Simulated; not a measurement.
# The band structure of SrC₂ at 600 K

SrC₂ (space group C2/c) as one snapshot of a short molecular-dynamics run at 600 K. The shading is the changed cell's spectral weight at each wave vector k of the small cell; thin lines are the bands of the unchanged one, joined by number, so that crossings can look like narrow gaps. For this picture levels are drawn 120 meV wide (full width at half height); dark means much weight. Computed with r²SCAN (a plane-wave cutoff of 500 eV and 4 × 4 × 4 k-points). Zero is the highest filled state on the path of each.

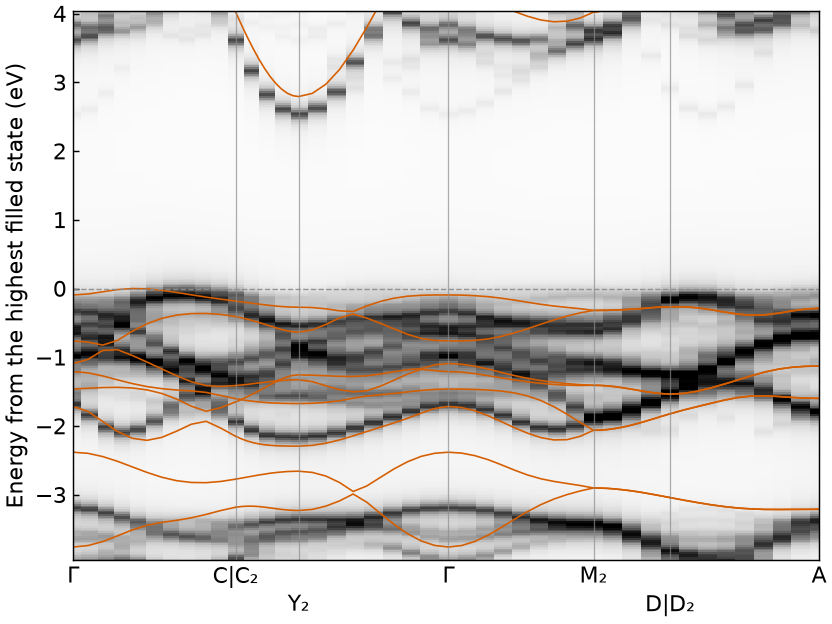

Below the highest filled state on the path, down to −3.9 eV, 17 % of the weight still sits in levels that hold at least 0.8 of a state (levels at one energy counted together); 51 % is spread over levels that hold less than half. So many levels share a small-cell state among them. In a supercell even a slight disorder does that, since it mixes the states that fold onto one energy. On this path the gap is 2.54 eV, against 2.79 eV in the unchanged cell. One set of positions of 24 atoms is shown; an average over many would turn the separate levels into smooth, broadened bands. Spin–orbit coupling is left out.

Measured cost of the runs behind these results (r2SCAN, SrC2, cutoff 500 eV), all on 4 threads of Intel Xeon Platinum 8581C at 2.10GHz (Emerald Rapids), shared host:

| run | atoms | k-mesh | dense mesh | wall time |
| --- | --- | --- | --- | --- |
| SCF, states at listed k-points and DOS | 24 | 4×4×4 | – | 2.1 min |
| SCF, bands and DOS | 6 | 10×10×6 | 16×16×8 | 31 s |
